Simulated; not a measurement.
# LaOF (P4/nmm): Zr_La, q = +1

Wanted: the geometry of Zr_La at charge +1 in LaOF (P4/nmm), and the states that it brings. We take a cell of 24 host atoms with 1 La taken out and 1 Zr put in.

Method: plane-wave PAW DFT, r2SCAN; relaxation and single points of a defect supercell at fixed charge in a uniform background.

### 1. Set-up

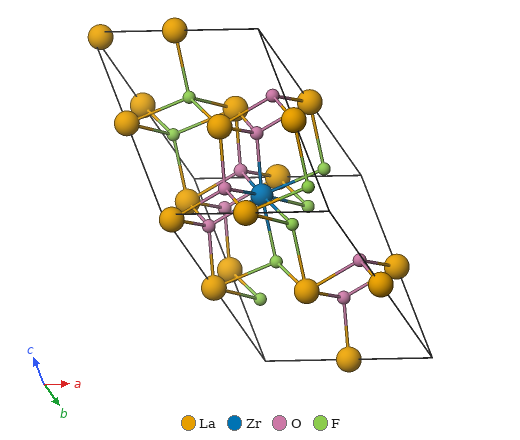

The cell as given, from a free direction (lanthanum orange, zirconium blue, oxygen pink, fluorine green). Bonds to atoms that aren't drawn are left out. Some periodic images of atoms are drawn too.

The cell holds 24 atoms: 7 La, 1 Zr, 8 O and 8 F. Cell: a = 8.196 Å, b = 8.196 Å, c = 8.196 Å, α = 120.3°, β = 120.3°, γ = 89.4°. It derives from LaOF (space group P4/nmm). Nearest the centre at fractional (0.358, 0.608, 0.250): Zr2 at 0.00 Å, O9 at 2.39 Å, O16 at 2.39 Å, O14 at 2.39 Å, O10 at 2.39 Å, F24 at 2.63 Å, F18 at 2.63 Å, F23 at 2.63 Å. The cell carries charge +1.

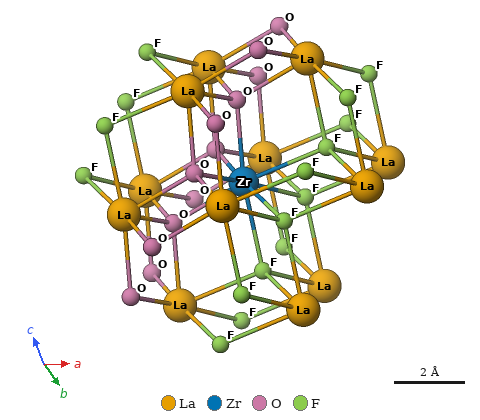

The atoms within 5 Å of the centre.

The host's dielectric constants go in as inputs: (3.78, 3.78, 3.33) for the electrons alone, (17.96, 17.96, 12.95) with the ions, computed on the host (DFPT, PBEsol, on the r2SCAN cell), and a cell off the functional's own equilibrium shifts the ionic part.

The cell's shortest repeat is 8.2 Å.

### 2. Relaxation, r2SCAN

Each atom starts 0.03 Å or so off its site in a random direction: a symmetric start keeps its symmetry, and would miss off-centre moves and Jahn–Teller distortions. Forces are taken at one point at (¼, ¼, ¼). The cell holds 1 electron fewer than the neutral one, with a uniform background that keeps it neutral on the whole.

Input file qp1.relax/input.yaml:

```yaml
crystal:
  lattice:
    - [-4.07678759, 4.07678759, 5.82578655]
    - [4.07678759, -4.07678759, 5.82578655]
    - [4.07678759, 4.07678759, -5.82578655]
  atoms:
    - { symbol: La, position: [0.3577858, 0.1077858, 0.75] }
    - { symbol: La, position: [0.3577858, 0.6077858, 0.25] }
    - { symbol: La, position: [0.8577858, 0.1077858, 0.25] }
    - { symbol: La, position: [0.8577858, 0.6077858, 0.75] }
    - { symbol: La, position: [0.3922142, 0.1422142, 0.25] }
    - { symbol: La, position: [0.3922142, 0.6422142, 0.75] }
    - { symbol: La, position: [0.8922142, 0.1422142, 0.75] }
    - { symbol: La, position: [0.8922142, 0.6422142, 0.25] }
    - { symbol: O, position: [0.25, 0.25, 0.0] }
    - { symbol: O, position: [0.25, 0.75, 0.5] }
    - { symbol: O, position: [0.75, 0.25, 0.5] }
    - { symbol: O, position: [0.75, 0.75, 0.0] }
    - { symbol: O, position: [0.0, 0.0, 0.5] }
    - { symbol: O, position: [0.0, 0.5, 0.0] }
    - { symbol: O, position: [0.5, 0.0, 0.0] }
    - { symbol: O, position: [0.5, 0.5, 0.5] }
    - { symbol: F, position: [0.25, 0.25, 0.5] }
    - { symbol: F, position: [0.25, 0.75, 0.0] }
    - { symbol: F, position: [0.75, 0.25, 0.0] }
    - { symbol: F, position: [0.75, 0.75, 0.5] }
    - { symbol: F, position: [0.0, 0.0, 0.0] }
    - { symbol: F, position: [0.0, 0.5, 0.5] }
    - { symbol: F, position: [0.5, 0.0, 0.5] }
    - { symbol: F, position: [0.5, 0.5, 0.0] }
  supercell: [1, 1, 1]
  defects: [{ substitution: { at: 1, symbol: Zr } }]
total_charge: 1
basis:
  ecutwfc: 500
  xc_grid: 2
hamiltonian:
  xc: r2scan
  pseudopotentials: { kind: paw, paw: { folder: soft_1 } }
kpoints:
  mp_grid: { grid: [1, 1, 1], shift: [0.25, 0.25, 0.25] }
scf:
  occupations: { method: fixed }
  max_iter: 80
output:
  forces: true
  charged_corrections:
    epsilon: [3.78, 3.78, 3.33]
    static_epsilon: [17.96, 17.96, 12.95]
relax:
  f_tol: 0.02
  max_steps: 80
  random_displacement: { amplitude: 0.03, seed: 2387 }
checkpoint:
  write: "../qp1.relax.run"
  compress: false
  write_wavefunctions: true
  write_every: 100000
```

Launch:

```console
> dft run input.yaml --threads 8 --pin off --max-ram 15073MiB --backend cpu --events-out ev --progress --plain --runs-dir out
```

Numbers of over 12 decimals in the logs are rounded to 6 here.

Output:

```text
[... repeated set-up lines and file paths are left out, and long positions are rounded to six places ...]
Engine: dft, x86_64-unknown-linux-gnu
Pseudopotentials: kind: paw
Pseudopotential: La, paw, valence charge 11, recommended cutoff 500 eV (meta_gga), soft_1/La.paw
Pseudopotential: Zr, paw, valence charge 12, recommended cutoff 500 eV (meta_gga), soft_1/Zr.paw
Pseudopotential: O, paw, valence charge 6, recommended cutoff 500 eV (meta_gga), soft_1/O.paw
Pseudopotential: F, paw, valence charge 7, recommended cutoff 500 eV (meta_gga), soft_1/F.paw
Functional definition: r2SCAN
  parameter k0 = 0.174
  parameter k1 = 0.065
  parameter a1 = 4.9479
  exchange = r2scan_x(k0 = k0, k1 = k1, a1 = a1)
  correlation = r2scan_c
Crystal: 24 atoms, lattice volume = 387.303 Å³
Basis set: ecut = 500 eV, 9825 PW (Γ), exchange–correlation on 120×120×120 points (8 copies of the dense FFT grid, shifted against one another)
Bands: 120, of which v1, the nominal top of the filled ones, is band 96 counted from 1 (95 counted from 0)
Symmetry: 1 space group operations
k-points: 1
Non-local potential: La, projectors of the file, l = 0: 3, l = 1: 2, l = 2: 2, l = 3: 3
Non-local potential: Zr, projectors of the file, l = 0: 3, l = 1: 2, l = 2: 2, l = 3: 1
Non-local potential: O, projectors of the file, l = 0: 2, l = 1: 2, l = 2: 1
Non-local potential: F, projectors of the file, l = 0: 2, l = 1: 2, l = 2: 1
PAW form: soft (Blöchl's): semilocal exchange-correlation on the pseudo side does not see the compensation charge
PAW frozen core: La, regenerated for the run's functional (the file was generated under x = pbe(κ = 0.804, μ = 0.219515), c = pbe(β = 0.066725))
PAW frozen core: Zr, regenerated for the run's functional (the file was generated under x = pbe(κ = 0.804, μ = 0.219515), c = pbe(β = 0.066725))
PAW frozen core: O, regenerated for the run's functional (the file was generated under x = pbe(κ = 0.804, μ = 0.219515), c = pbe(β = 0.066725))
PAW frozen core: F, regenerated for the run's functional (the file was generated under x = pbe(κ = 0.804, μ = 0.219515), c = pbe(β = 0.066725))
PAW one-centre angular grid: La, 974 points (default); XC on 160 Gauss nodes
PAW one-centre angular grid: Zr, 590 points (default); XC on 160 Gauss nodes
PAW one-centre angular grid: O, 302 points (default); XC on 160 Gauss nodes
PAW one-centre angular grid: F, 302 points (default); XC on 160 Gauss nodes
Initial density: superposition of atomic densities (chi_scale 0.1, normalization cell, long waves kept (reshape's long-wave potential 0.13 eV rms))
Initial wavefunctions: pseudopotential atomic-orbital guess
Functional: x = r2scan, c = r2scan; τ floored in thin density (d = 2e-4 eV/Å³)
SCF iter   1: F=—  HF=-59178.355091 eV  |F-HF|=—  |Δ(HF+E_count)|=         —  Δρ=2.11e-1  dr2=2.43e2  dr2_τ=5.59e0  ethr=3.10e-3  ⟨swp⟩=5.0  Hψ=399  notcnv=0  defer=7
preconditioner: auto → Resta (q_TF=auto, 2.427 Å⁻¹)  ε∞=5.4  [insulator: Δε(μ)=0.574 eV  Ē_g=11.741 eV  n_scr=96 (ndim 8)  ℏωp=24.6 eV  f_vac=0.000  ε∞_Penn≈5.4]
SCF iter   2: F=—  HF=-59146.710476 eV  |F-HF|=—  |Δ(HF+E_count)|=    3.16e1  Δρ=1.13e-1  dr2=3.29e1  dr2_τ=4.93e0  ethr=3.10e-3  ⟨swp⟩=7.0  Hψ=557  notcnv=0  defer=22
SCF iter   3: F=—  HF=-59140.072306 eV  |F-HF|=—  |Δ(HF+E_count)|=    6.64e0  Δρ=3.82e-2  dr2=7.78e0  dr2_τ=2.59e-1  ethr=3.10e-3  ⟨swp⟩=3.0  Hψ=221  notcnv=0  defer=22
SCF iter   4: F=—  HF=-59139.332408 eV  |F-HF|=—  |Δ(HF+E_count)|=   7.40e-1  Δρ=1.56e-2  dr2=1.92e0  dr2_τ=8.01e-2  ethr=3.10e-3  ⟨swp⟩=3.0  Hψ=221  notcnv=0  defer=22
SCF iter   5: F=—  HF=-59138.907929 eV  |F-HF|=—  |Δ(HF+E_count)|=   4.24e-1  Δρ=8.54e-3  dr2=3.90e-1  dr2_τ=1.16e-2  ethr=1.00e-3  ⟨swp⟩=3.0  Hψ=148  notcnv=0  defer=22
SCF iter   6: F=—  HF=-59138.833711 eV  |F-HF|=—  |Δ(HF+E_count)|=   7.42e-2  Δρ=6.38e-3  dr2=1.46e-1  dr2_τ=1.66e-2  ethr=2.03e-4  ⟨swp⟩=4.0  Hψ=218  notcnv=0  defer=22
SCF iter   7: F=—  HF=-59138.808387 eV  |F-HF|=—  |Δ(HF+E_count)|=   2.53e-2  Δρ=1.12e-3  dr2=5.41e-3  dr2_τ=4.21e-4  ethr=7.59e-5  ⟨swp⟩=4.0  Hψ=182  notcnv=0  defer=22
SCF iter   8: F=—  HF=-59138.809068 eV  |F-HF|=—  |Δ(HF+E_count)|=   6.81e-4  Δρ=9.95e-4  dr2=3.44e-3  dr2_τ=3.80e-4  ethr=2.82e-6  ⟨swp⟩=3.0  Hψ=212  notcnv=0  defer=22
SCF iter   9: F=—  HF=-59138.808577 eV  |F-HF|=—  |Δ(HF+E_count)|=   4.91e-4  Δρ=2.40e-4  dr2=2.03e-4  dr2_τ=1.37e-5  ethr=1.79e-6  ⟨swp⟩=2.0  Hψ=176  notcnv=0  defer=22
SCF iter  10: F=-59138.808565 eV  HF=-59138.808564 eV  |F-HF|=4.20e-7  |Δ(HF+E_count)|=   1.28e-5  Δρ=4.89e-5  dr2=8.64e-6  dr2_τ=7.66e-7  ethr=5.21e-9  ⟨swp⟩=3.0  Hψ=511  notcnv=0
SCF 1 converged in 10 iterations: F = -59138.808565 eV  dr2 = 8.64e-6
  greatest PAW one-centre occupation: 1.003 electrons in one spin orbital (limit 2), on the Zr atom at site 1 (counted from 0), in its partial waves of l = 0
relax step   1: F+E_penalty+E_count = -59138.80856454 eV  Δ(F+E_penalty+E_count) = +0.000e0 eV  max|allowed force component| = 3.687e0 eV/Å  Δτ_max = 0.0000 Å  (10 SCF iters, dr2 threshold 1.00e-5 eV, accepted)
[... the SCF cycles and remarks between the steps are left out from here to the last step ...]
relax step   2: F+E_penalty+E_count = -59141.01416970 eV  Δ(F+E_penalty+E_count) = -2.206e0 eV  max|allowed force component| = 6.686e-1 eV/Å  Δτ_max = 0.1949 Å  (7 SCF iters, dr2 threshold 1.00e-4 eV, accepted)
relax step   3: F+E_penalty+E_count = -59141.09687927 eV  Δ(F+E_penalty+E_count) = -8.271e-2 eV  max|allowed force component| = 1.746e-1 eV/Å  Δτ_max = 0.0514 Å  (5 SCF iters, dr2 threshold 2.79e-5 eV, accepted)
relax step   4: F+E_penalty+E_count = -59141.10619935 eV  Δ(F+E_penalty+E_count) = -9.320e-3 eV  max|allowed force component| = 5.219e-2 eV/Å  Δτ_max = 0.0250 Å  (6 SCF iters, dr2 threshold 1.91e-6 eV, accepted)
relax step   5: F+E_penalty+E_count = -59141.10798606 eV  Δ(F+E_penalty+E_count) = -1.787e-3 eV  max|allowed force component| = 5.955e-2 eV/Å  Δτ_max = 0.0130 Å  (6 SCF iters, accepted)
relax step   6: F+E_penalty+E_count = -59141.10849465 eV  Δ(F+E_penalty+E_count) = -5.086e-4 eV  max|allowed force component| = 2.002e-2 eV/Å  Δτ_max = 0.0051 Å  (5 SCF iters, accepted)
relax step   7: F+E_penalty+E_count = -59141.10860673 eV  Δ(F+E_penalty+E_count) = -1.121e-4 eV  max|allowed force component| = 5.878e-3 eV/Å  Δτ_max = 0.0023 Å  (5 SCF iters, accepted)
relax step   8: F+E_penalty+E_count = -59141.10862511 eV  Δ(F+E_penalty+E_count) = -1.838e-5 eV  max|allowed force component| = 3.305e-3 eV/Å  Δτ_max = 0.0009 Å  (4 SCF iters, accepted)
[...]
relax step  18: F+E_penalty+E_count = -59141.25795000 eV  Δ(F+E_penalty+E_count) = -7.777e-2 eV  max|allowed force component| = 2.800e-1 eV/Å  Δτ_max = 0.1950 Å  (7 SCF iters, dr2 threshold 6.08e-5 eV, accepted)
relax step  19: F+E_penalty+E_count = -59141.25093875 eV  Δ(F+E_penalty+E_count) = +7.011e-3 eV  max|allowed force component| = 5.568e-1 eV/Å  Δτ_max = 0.0846 Å  (6 SCF iters, dr2 threshold 7.84e-5 eV, rejected (line search))
relax step  20: F+E_penalty+E_count = -59141.27898208 eV  Δ(F+E_penalty+E_count) = -2.103e-2 eV  max|allowed force component| = 4.837e-2 eV/Å  Δτ_max = 0.0423 Å  (8 SCF iters, accepted)
SCF iter   1: F=—  HF=-59141.277620 eV  |F-HF|=—  |Δ(HF+E_count)|=         —  Δρ=7.32e-4  dr2=1.10e-3  dr2_τ=1.62e-2  ethr=5.59e-6  ⟨swp⟩=6.0  Hψ=256  notcnv=0  defer=22
SCF iter   2: F=—  HF=-59141.280414 eV  |F-HF|=—  |Δ(HF+E_count)|=   2.79e-3  Δρ=2.92e-4  dr2=1.92e-4  dr2_τ=2.33e-5  ethr=5.75e-7  ⟨swp⟩=2.0  Hψ=218  notcnv=0  defer=22
SCF iter   3: F=—  HF=-59141.280388 eV  |F-HF|=—  |Δ(HF+E_count)|=   2.65e-5  Δρ=8.83e-5  dr2=1.95e-5  dr2_τ=2.92e-6  ethr=1.00e-7  ⟨swp⟩=2.0  Hψ=186  notcnv=0  defer=22
SCF iter   4: F=—  HF=-59141.279689 eV  |F-HF|=—  |Δ(HF+E_count)|=   6.99e-4  Δρ=3.57e-5  dr2=3.44e-6  dr2_τ=4.97e-7  ethr=1.02e-8  ⟨swp⟩=2.0  Hψ=186  notcnv=0  defer=21
SCF iter   5: F=—  HF=-59141.279690 eV  |F-HF|=—  |Δ(HF+E_count)|=   5.02e-7  Δρ=1.05e-5  dr2=2.98e-7  dr2_τ=3.04e-8  ethr=1.79e-9  ⟨swp⟩=2.0  Hψ=186  notcnv=0  defer=21
SCF iter   6: F=-59141.279690 eV  HF=-59141.279690 eV  |F-HF|=1.21e-8  |Δ(HF+E_count)|=   1.48e-7  Δρ=3.74e-6  dr2=3.94e-8  dr2_τ=3.93e-9  ethr=5.21e-11  ⟨swp⟩=4.0  Hψ=412  notcnv=0
SCF 21 converged in 6 iterations: F = -59141.279690 eV  dr2 = 3.94e-8
relax step  21: F+E_penalty+E_count = -59141.27968978 eV  Δ(F+E_penalty+E_count) = -7.077e-4 eV  max|allowed force component| = 2.175e-3 eV/Å  Δτ_max = 0.0087 Å  (6 SCF iters, accepted)
NSCF: frozen V_eff on 1 k-points
the band table was solved once a step of the walk had ended and its energy, with any forces and stress, was formed, with the checks that follow a solve (782 applications of the Hamiltonian). They found nothing against the state; [...]
iter 1 solved again at ethr=2.06e-11 eV; its pass at ethr=3.10e-3 eV (dr2=3.96e-8 eV) is discarded
SCF iter   1: F=—  HF=-59141.279690 eV  |F-HF|=—  |Δ(HF+E_count)|=         —  Δρ=3.74e-6  dr2=3.93e-8  dr2_τ=3.93e-9  ethr=2.06e-11  ⟨swp⟩=1.0  Hψ=333  notcnv=0
SCF iter   2: F=-59141.279690 eV  HF=-59141.279690 eV  |F-HF|=2.79e-9  |Δ(HF+E_count)|=  5.82e-11  Δρ=1.36e-6  dr2=7.81e-9  dr2_τ=9.23e-10  ethr=2.05e-11  ⟨swp⟩=4.0  Hψ=399  notcnv=0
SCF 22 converged in 2 iterations: F = -59141.279690 eV  dr2 = 7.81e-9
NSCF: frozen V_eff on 1 k-points
the band table was solved once a step of the walk had ended and its energy, with any forces and stress, was formed, with the checks that follow a solve (549 applications of the Hamiltonian). They found nothing against the state; [...]
SCF converged after 2 iterations
Free energy (F): -59141.279690 eV
Harris-Foulkes:  -59141.279690 eV  (|F-HF|=2.79e-9)
Internal energy: -59141.279690 eV  (E = F + TS)
E sigma→0 (E₀):  -59141.279690 eV
Fermi energy:    7.326197 eV
--- Per-component energies (eV) ---
  E_band       = -702.040919
  E_kinetic    = 4553.796255
  E_local      = -10496.989567  (includes V_loc(G=0)·N_el)
  E_nonlocal   = 1774.097285
  E_hartree    = 3936.981357
  E_xc         = -2277.516612
  E_vxc        = -3025.869987  (∫ρ·V_xc dr)
  E_paw        = -44023.468127  (= ΣΔE_a)
  E_vpaw       = -1568.245227  (= ΣTr[D̂ρ^β])
  E_aug_tail   = 0.004438  (compensation charges beyond the density's cutoff)
  E_vtau       = 187.201966  (kinetic-family band-sum trace: ∫τ·v_τ [+ j·A + Jᵃ·Aᵃ] dr)
  E_ewald      = -12607.990875
  E_core_change = -0.193843  (= ΣΔE_core)
  E_smearing   = -0.000000  (= −TS)
  E_closure    = -0.000000  (closes the sum)
  E_deformation_potential = 17.730281  (in the stress; not in F)
  Σ components = -59141.279690   (vs F -59141.279690, Δ=0.00e0)
--- Forces (eV/Å), atoms counted from 1 ---
  atom   1  La    -0.00043294     0.00051252    -0.00080701
  atom   2  Zr     0.00088059    -0.00003304     0.00186403
  atom   3  La    -0.00012245    -0.00031166    -0.00035559
  atom   4  La     0.00022995    -0.00012068     0.00069520
  atom   5  La    -0.00016280     0.00080738    -0.00048560
  atom   6  La    -0.00036117     0.00050769    -0.00040365
  atom   7  La    -0.00015078    -0.00041634    -0.00115627
  atom   8  La    -0.00020671    -0.00022827    -0.00077802
  atom   9  O     -0.00217451    -0.00011910    -0.00047843
  atom  10  O      0.00197512     0.00002140    -0.00092597
  atom  11  O     -0.00029512     0.00007790    -0.00059185
  atom  12  O     -0.00006342     0.00037834    -0.00051065
  atom  13  O      0.00020130     0.00047633    -0.00090542
  atom  14  O      0.00001578    -0.00046436    -0.00156043
  atom  15  O      0.00020057    -0.00090808    -0.00067899
  atom  16  O      0.00066680     0.00057826    -0.00139112
  atom  17  F     -0.00020871     0.00002793    -0.00034659
  atom  18  F      0.00008630     0.00065755     0.00036918
  atom  19  F      0.00039098     0.00014832    -0.00008942
  atom  20  F     -0.00027934    -0.00078519     0.00035174
  atom  21  F     -0.00078341    -0.00020820     0.00082897
  atom  22  F      0.00084585     0.00074809     0.00087498
  atom  23  F     -0.00026155     0.00018563     0.00005339
  atom  24  F     -0.00002368    -0.00083080     0.00031716
  max |Σ_I F_I| component: 6.11e-3 eV/Å
--- Charged-cell corrections in eV (Makov–Payne, q = +1.000 e, ε = [17.960, 17.960, 12.950]) ---
  F (periodic)     = -59141.279690  (uncorrected; the corrections below are reported, never added to it)
  E_corr1          = +0.176952  (monopole, q²α_M/2ε̄L, of the cell on which ε is isotropic)
  F Makov-Payne    = -59141.102738  (F + E_corr1; no measured alignment; for a localised charge, not one spread in a band: unchecked)
  no potential alignment in this run, which stands beside a crystal: run the host's input off dft write-host-input, and read the two finished runs by dft place-levels (neither reads a slab, a wire or a sheet, whose cell leaves a vacuum)
--- Band table (eV) ---
  k-point 0: bands = ["-41.6949", "-23.2144", "-23.1288", "-23.1202", [... 112 left out ...] "13.2709", "13.2774", "13.3016", "13.3050"]
--- Relaxed structure (21 steps of the walk, 20 accepted, 0 SCFs on fresh bases) ---
  F+E_penalty+E_count = -59141.27968978 eV   max|allowed force component| = 2.175e-3 eV/Å
  atoms:
    - { symbol: La, position: [0.362059, 0.111938, 0.750049] }
    - { symbol: Zr, position: [0.336994, 0.586847, 0.250030] }
    - { symbol: La, position: [0.855907, 0.105780, 0.250035] }
    - { symbol: La, position: [0.858796, 0.608680, 0.750021] }
    - { symbol: La, position: [0.394738, 0.143451, 0.254939] }
    - { symbol: La, position: [0.394744, 0.639719, 0.751210] }
    - { symbol: La, position: [0.888682, 0.143459, 0.748872] }
    - { symbol: La, position: [0.888695, 0.639722, 0.245135] }
    - { symbol: O, position: [0.261288, 0.285955, 0.024825] }
    - { symbol: O, position: [0.261326, 0.736386, 0.475248] }
    - { symbol: O, position: [0.754408, 0.254280, 0.500044] }
    - { symbol: O, position: [0.754375, 0.754257, 1.434055085906772e-5] }
    - { symbol: O, position: [0.004272, -0.005074, 0.509235] }
    - { symbol: O, position: [0.013659, 0.502826, 0.010745] }
    - { symbol: O, position: [0.485852, -0.005072, -0.009165] }
    - { symbol: O, position: [0.492229, 0.502791, 0.489311] }
    - { symbol: F, position: [0.227463, 0.249440, 0.478026] }
    - { symbol: F, position: [0.298654, 0.730902, 0.067651] }
    - { symbol: F, position: [0.771590, 0.249371, 0.022079] }
    - { symbol: F, position: [0.663436, 0.730963, 0.432519] }
    - { symbol: F, position: [0.010093, -0.020228, -0.030109] }
    - { symbol: F, position: [0.010044, 0.540145, 0.530189] }
    - { symbol: F, position: [0.513769, 0.054428, 0.540786] }
    - { symbol: F, position: [0.513795, 0.472948, -0.040581] }
```

The job ended after 42 s (8 threads of AMD EPYC 7B13 (Zen 3), shared host; peak memory 0.95 GiB).

(Part 1 of 2 ends here.)

[Logs are printed without paths, hosts, clocks, repeated set-up lines and the standing remarks that a program may print on its own settings, such as how far it seeks lower states.]

[Hosts, paths, dates, database ids (printed as entryN), source tags and the programs' standing remarks are cut or masked in the printed files.]

[A defect's name tells the site on which it was built; relaxed atoms can leave that site.]

[For some hosts the program warned that the k-mesh of the response run may be too coarse for force constants and the static dielectric constant; such warnings are not shown here.]
